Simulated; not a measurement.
**BH₂+ (triplet): one geometry, many settings at scale of all distances = 1.313**

What do other methods and options give for BH₂+ (triplet) at this geometry, and how long do they take?

Method: the settings change from run to run; program: unnamed code, Gaussian basis.

15 further runs of the same task are left out: 11 that didn't finish, 4 set aside as unsound or not needed.

## Step 1: The geometry

The geometry derives from a PBE0/def2-TZVP stationary point (not a proven minimum). All distances are scaled together.

3 atoms, charge 1, spin multiplicity 3.

Atoms are counted from 1 here; the program's logs count them from 0.

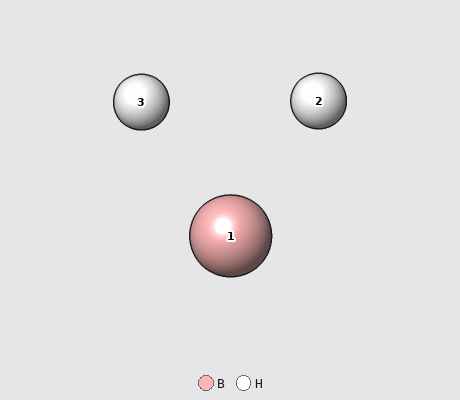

The structure; boron pink, hydrogen white; atoms are numbered from 1 in the order of the file.

## Step 2: CCSDT on UHF/cc-pVDZ

Input file in.yaml:

```yaml
crystal:
  periodic: [false, false, false]
  atoms:
    - {symbol: B, position_ang: [0.000000, 0.000000, -0.222390]}
    - {symbol: H, position_ang: [0.000000, 0.932960, 1.192659]}
    - {symbol: H, position_ang: [0.000000, -0.932960, 1.192659]}
basis:
  gaussian: {orbitals: cc-pVDZ}
total_charge: 1
magnetization: {spin_polarized: true, initial_magnetization: 2}
correlation: {method: ccsdt, electrons: valence, diis_vectors: 1}
output: {forces: true}
```

Launch:

```bash
> dft run in.yaml --threads 1 --pin off --events-out ev --progress --plain --max-ram 2393MiB
```

Standard output:

```text
Functional definition: HF
  name "HF"
  cite "Fock, Z. Phys. 61, 126 (1930) doi:10.1007/BF01340294"
  parent pbe
  exchange = exact_x
  correlation = 0
429 factors; integrals over basis functions are off by at most 1.3e-7 eV
mean field evaluation 1: about -687.3225 eV, gradient 5.9e0 eV
mean field evaluation 2: about -687.3232 eV, gradient 5.9e0 eV
mean field evaluation 4: about -688.0050 eV, gradient 1.2e0 eV
mean field evaluation 8: about -688.0487 eV, gradient 7.9e-4 eV
mean field evaluation 16: about -688.0481 eV, gradient 9.2e-2 eV
mean field -688.04869683 eV, -25.2853232325 hartree, gradient 2.4e-6 eV, S^2 2.075978; 0 other end points of the search recorded, 0 dependent functions left out
1 core orbitals not correlated: weight in the atoms' cores, before any rotation towards them, 1.000 or more for the frozen orbitals, at most 0.000 for the correlated occupied ones
reference -688.04869683 eV, -25.2853232325 hartree; 3, 1 occupied and 20, 22 virtual orbitals, 429 factors
second order -1.10078812 eV of doubles, -0.00000000 eV of singles
cycle   1  -1.43324987 eV  change   -3.3e-1 eV  update   6.6e-2
cycle   2  -1.77531095 eV  change   -3.4e-1 eV  update   4.2e-2
cycle   3  -1.82955908 eV  change   -5.4e-2 eV  update   1.5e-2
cycle   4  -1.84752297 eV  change   -1.8e-2 eV  update   6.8e-3
cycle   5  -1.84560192 eV  change    1.9e-3 eV  update   2.8e-3
cycle   6  -1.84282398 eV  change    2.8e-3 eV  update   1.5e-3
cycle   7  -1.84126192 eV  change    1.6e-3 eV  update   6.9e-4
cycle   8  -1.83989890 eV  change    1.4e-3 eV  update   4.1e-4
cycle   9  -1.83933062 eV  change    5.7e-4 eV  update   2.3e-4
cycle  10  -1.83887822 eV  change    4.5e-4 eV  update   1.5e-4
cycle  11  -1.83876130 eV  change    1.2e-4 eV  update   7.6e-5
cycle  12  -1.83873133 eV  change    3.0e-5 eV  update   4.4e-5
cycle  13  -1.83875400 eV  change   -2.3e-5 eV  update   2.3e-5
cycle  14  -1.83878573 eV  change   -3.2e-5 eV  update   1.5e-5
cycle  15  -1.83880436 eV  change   -1.9e-5 eV  update   8.6e-6
cycle  16  -1.83881953 eV  change   -1.5e-5 eV  update   5.5e-6
cycle  17  -1.83882372 eV  change   -4.2e-6 eV  update   3.0e-6
cycle  18  -1.83882549 eV  change   -1.8e-6 eV  update   1.9e-6
cycle  19  -1.83882534 eV  change    1.5e-7 eV  update   1.1e-6
cycle  20  -1.83882501 eV  change    3.3e-7 eV  update   7.2e-7
cycle  21  -1.83882456 eV  change    4.5e-7 eV  update   4.2e-7
cycle  22  -1.83882425 eV  change    3.0e-7 eV  update   2.7e-7
cycle  23  -1.83882405 eV  change    2.1e-7 eV  update   1.5e-7
cycle  24  -1.83882393 eV  change    1.1e-7 eV  update   9.5e-8
the calculation of the forces begins
Total energy: -689.88752077 eV, -25.3528987656 hartree
Atom 0 at     0.000000     0.000000    -0.222390 Å, force     0.000000    -0.000000     3.637135 eV/Å
Atom 1 at     0.000000     0.932960     1.192659 Å, force     0.000000    -0.826569    -1.818568 eV/Å
Atom 2 at     0.000000    -0.932960     1.192659 Å, force     0.000000     0.826569    -1.818568 eV/Å
Dipole moment:     0.000000     0.000000     0.140945 e Å
```

Wall time 2.5 s (1 thread of Arm Neoverse V1, shared host).

From the report: ⟨S²⟩ of the determinant 2.076 (pure triplet: 2.00); correlation -1.8388 eV; T1 0.041; largest double amplitude 0.12.

## Step 3: CCSDT(Q)/B on ROHF/def2-SVP

Input file in.yaml:

```yaml
crystal:
  periodic: [false, false, false]
  atoms:
    - {symbol: B, position_ang: [0.000000, 0.000000, -0.222390]}
    - {symbol: H, position_ang: [0.000000, 0.932960, 1.192659]}
    - {symbol: H, position_ang: [0.000000, -0.932960, 1.192659]}
basis:
  gaussian: {orbitals: def2-SVP}
total_charge: 1
magnetization: {spin_polarized: false, initial_magnetization: 2}
hamiltonian: {pseudopotentials: {relativity: none}}
correlation: {method: ccsdt_q_b, electrons: all}
accuracy: high
output: {forces: true}
```

The command is unchanged.

Standard output:

```text
Functional definition: HF
  name "HF"
  cite "Fock, Z. Phys. 61, 126 (1930) doi:10.1007/BF01340294"
  parent pbe
  exchange = exact_x
  correlation = 0
481 factors; integrals over basis functions are off by at most 2.4e-9 eV
mean field evaluation 1: about -686.5076 eV, gradient 4.7e0 eV
mean field evaluation 2: about -686.5088 eV, gradient 4.7e0 eV
mean field evaluation 4: about -686.8793 eV, gradient 9.4e-1 eV
mean field evaluation 8: about -686.9371 eV, gradient 1.2e-2 eV
mean field evaluation 16: about -686.8775 eV, gradient 9.4e-1 eV
mean field evaluation 32: about -683.4131 eV, gradient 1.9e-1 eV
mean field -686.93714450 eV, -25.2444744378 hartree, gradient 9.1e-8 eV, S^2 2.000000; 3 other end points of the search recorded, 0 dependent functions left out
mean field evaluation 64: about -687.3017 eV, gradient 9.6e-2 eV
determinant -686.93714450 eV, -25.2444744378 hartree, with singles and doubles -689.09570273 eV, -25.3237999894 hartree
determinant -683.66577223 eV, -25.1242537240 hartree, with singles and doubles -685.89458211 eV, -25.2061609764 hartree
reference -686.93714450 eV, -25.2444744378 hartree; 4, 2 occupied and 20, 22 virtual orbitals, 481 factors
second order -1.38900207 eV of doubles, -0.13937003 eV of singles
cycle   1  -1.87718336 eV  change   -3.4e-1 eV  update   6.4e-2
cycle   2  -2.15888485 eV  change   -2.8e-1 eV  update   3.5e-2
cycle   3  -2.18440863 eV  change   -2.6e-2 eV  update   1.4e-2
cycle   4  -2.20604959 eV  change   -2.2e-2 eV  update   6.0e-3
cycle   5  -2.20445596 eV  change    1.6e-3 eV  update   2.6e-3
cycle   6  -2.20401106 eV  change    4.4e-4 eV  update   1.1e-3
cycle   7  -2.20485297 eV  change   -8.4e-4 eV  update   3.8e-4
cycle   8  -2.20471467 eV  change    1.4e-4 eV  update   1.6e-4
cycle   9  -2.20464850 eV  change    6.6e-5 eV  update   6.7e-5
cycle  10  -2.20470925 eV  change   -6.1e-5 eV  update   2.3e-5
cycle  11  -2.20470737 eV  change    1.9e-6 eV  update   9.0e-6
cycle  12  -2.20469895 eV  change    8.4e-6 eV  update   3.0e-6
cycle  13  -2.20469924 eV  change   -2.9e-7 eV  update   9.3e-7
cycle  14  -2.20470000 eV  change   -7.6e-7 eV  update   3.4e-7
cycle  15  -2.20469977 eV  change    2.3e-7 eV  update   9.1e-8
cycle  16  -2.20469976 eV  change    9.6e-9 eV  update   3.7e-8
cycle  17  -2.20469973 eV  change    2.4e-8 eV  update   1.9e-8
cycle  18  -2.20469971 eV  change    2.1e-8 eV  update   1.8e-8
cycle  19  -2.20469970 eV  change    9.6e-9 eV  update   7.7e-9
cycle  20  -2.20469970 eV  change    3.6e-9 eV  update   2.5e-9
cycle  21  -2.20469970 eV  change   -1.1e-9 eV  update  8.3e-10
cycle  22  -2.20469970 eV  change  -2.8e-10 eV  update  3.5e-10
perturbative correction -0.00075021 eV, -0.0000275697 hartree
the calculation of the forces begins
Total energy: -689.14259442 eV, -25.3255232272 hartree
Atom 0 at     0.000000     0.000000    -0.222390 Å, force    -0.000000     0.000000     3.899689 eV/Å
Atom 1 at     0.000000     0.932960     1.192659 Å, force    -0.000000    -0.955247    -1.949845 eV/Å
Atom 2 at     0.000000    -0.932960     1.192659 Å, force     0.000000     0.955247    -1.949845 eV/Å
Dipole moment:    -0.000000    -0.000000     0.145119 e Å
```

It took 15 s on 1 thread of Arm Neoverse V1, shared host; peak memory 0.29 GiB.

From the report: correlation -2.2054 eV; T1 0.038; largest double amplitude 0.12.

## Step 4: BCCD/pcseg-2

Input file in.yaml:

```yaml
crystal:
  periodic: [false, false, false]
  atoms:
    - {symbol: B, position_ang: [0.000000, 0.000000, -0.222390]}
    - {symbol: H, position_ang: [0.000000, 0.932960, 1.192659]}
    - {symbol: H, position_ang: [0.000000, -0.932960, 1.192659]}
basis:
  gaussian: {orbitals: pcseg-2}
total_charge: 1
magnetization: {spin_polarized: false, initial_magnetization: 2}
hamiltonian: {xc: {name: PBE0}}
correlation: {method: bccd, electrons: outside_noble_gas, diis_vectors: 4}
scf: {lower_state_search: light}
```

The command is unchanged.

Standard output:

```text
Functional definition: PBE0
  name "PBE0"
  cite "Adamo & Barone, J. Chem. Phys. 110, 6158 (1999) doi:10.1063/1.478522"
  cite "Perdew, Burke & Ernzerhof, Phys. Rev. Lett. 77, 3865 (1996) doi:10.1103/PhysRevLett.77.3865"
  parent pbe
  parameter a = 0.25
  parameter kappa = 0.804
  parameter beta = 0.06672455060314922
  exchange = (1 - a)*pbe_x(kappa = kappa, mu = beta*pi^2/3) + a*exact_x
  correlation = pbe_c(beta = beta)
327 factors; integrals over basis functions are off by at most 2.4e-3 eV
mean field evaluation 1: about -690.8370 eV, gradient 6.2e0 eV
mean field evaluation 2: about -690.8300 eV, gradient 6.1e0 eV
mean field evaluation 4: about -691.0320 eV, gradient 1.2e0 eV
mean field evaluation 8: about -691.0466 eV, gradient 1.4e-2 eV
mean field evaluation 16: about -691.0466 eV, gradient 3.7e-6 eV
mean field -691.04656284 eV, -25.3954927763 hartree, gradient 3.7e-6 eV, S^2 2.000000; 0 other end points of the search recorded, 0 dependent functions left out
1 core orbitals not correlated: weight in the atoms' cores, before any rotation towards them, 1.000 or more for the frozen orbitals, at most 0.000 for the correlated occupied ones
reference -687.64740052 eV, -25.2705758649 hartree; 3, 1 occupied and 54, 56 virtual orbitals, 327 factors
second order -1.65455779 eV of doubles, -0.21887350 eV of singles
cycle   1  -2.18496318 eV  change   -3.1e-1 eV  update   5.6e-2
cycle   2  -2.36383198 eV  change   -1.8e-1 eV  update   2.7e-2
cycle   3  -2.37706127 eV  change   -1.3e-2 eV  update   9.4e-3
cycle   4  -2.38813523 eV  change   -1.1e-2 eV  update   4.9e-3
cycle   5  -2.38819871 eV  change   -6.3e-5 eV  update   2.4e-3
cycle   6  -2.38840150 eV  change   -2.0e-4 eV  update   8.5e-4
cycle   7  -2.38812066 eV  change    2.8e-4 eV  update   3.9e-4
cycle   8  -2.38795075 eV  change    1.7e-4 eV  update   1.6e-4
cycle   9  -2.38784069 eV  change    1.1e-4 eV  update   7.4e-5
cycle  10  -2.38780256 eV  change    3.8e-5 eV  update   3.0e-5
cycle  11  -2.38779027 eV  change    1.2e-5 eV  update   1.4e-5
cycle  12  -2.38778372 eV  change    6.6e-6 eV  update   7.2e-6
cycle  13  -2.38778137 eV  change    2.3e-6 eV  update   3.3e-6
Total energy: -690.03518189 eV, -25.3583252117 hartree
```

Wall time 1.4 s (1 thread of Arm Neoverse V1, shared host).

From the report: correlation -2.3878 eV; largest double amplitude 0.10.

## Step 5: CCSD/6-31++G**

Changes to in.yaml since step 4:

```diff
@@ -7,3 +7,3 @@
 basis:
-  gaussian: {orbitals: pcseg-2}
+  gaussian: {orbitals: "6-31++G**"}
 total_charge: 1
@@ -11,3 +11,2 @@
 hamiltonian: {xc: {name: PBE0}}
-correlation: {method: bccd, electrons: outside_noble_gas, diis_vectors: 4}
-scf: {lower_state_search: light}
+correlation: {method: ccsd, electrons: all}
```

Same command.

Standard output:

```text
Functional definition: PBE0
  name "PBE0"
  cite "Adamo & Barone, J. Chem. Phys. 110, 6158 (1999) doi:10.1063/1.478522"
  cite "Perdew, Burke & Ernzerhof, Phys. Rev. Lett. 77, 3865 (1996) doi:10.1103/PhysRevLett.77.3865"
  parent pbe
  parameter a = 0.25
  parameter kappa = 0.804
  parameter beta = 0.06672455060314922
  exchange = (1 - a)*pbe_x(kappa = kappa, mu = beta*pi^2/3) + a*exact_x
  correlation = pbe_c(beta = beta)
279 factors; integrals over basis functions are off by at most 7.1e-4 eV
mean field evaluation 1: about -690.5816 eV, gradient 6.6e0 eV
mean field evaluation 2: about -690.5794 eV, gradient 6.5e0 eV
mean field evaluation 4: about -690.7982 eV, gradient 1.3e0 eV
mean field evaluation 8: about -690.8159 eV, gradient 1.5e-2 eV
mean field -690.81594276 eV, -25.3870176444 hartree, gradient 4.9e-6 eV, S^2 2.000000; 0 other end points of the search recorded, 0 dependent functions left out
mean field evaluation 16: about -687.1488 eV, gradient 5.9e0 eV
reference -687.40624438 eV, -25.2617135402 hartree; 4, 2 occupied and 27, 29 virtual orbitals, 279 factors
second order -1.53106037 eV of doubles, -0.23286382 eV of singles
cycle   1  -2.05780554 eV  change   -2.9e-1 eV  update   5.7e-2
cycle   2  -2.25564601 eV  change   -2.0e-1 eV  update   2.9e-2
cycle   3  -2.26847832 eV  change   -1.3e-2 eV  update   8.9e-3
cycle   4  -2.27811232 eV  change   -9.6e-3 eV  update   4.2e-3
cycle   5  -2.27777759 eV  change    3.3e-4 eV  update   1.9e-3
cycle   6  -2.27780702 eV  change   -2.9e-5 eV  update   6.4e-4
cycle   7  -2.27816350 eV  change   -3.6e-4 eV  update   2.1e-4
cycle   8  -2.27802749 eV  change    1.4e-4 eV  update   7.2e-5
cycle   9  -2.27805602 eV  change   -2.9e-5 eV  update   2.7e-5
cycle  10  -2.27805790 eV  change   -1.9e-6 eV  update   9.7e-6
cycle  11  -2.27805786 eV  change    4.4e-8 eV  update   3.4e-6
Total energy: -689.68430223 eV, -25.3454306223 hartree
```

Wall time 0.63 s (1 thread of Arm Neoverse V1, shared host).

From the report: correlation -2.2781 eV; T1 0.032; largest double amplitude 0.11. The orbitals are Kohn-Sham ones, so correlation energy and T1 don't compare with those on Hartree-Fock orbitals.

(Continued in part 2 of 2.)
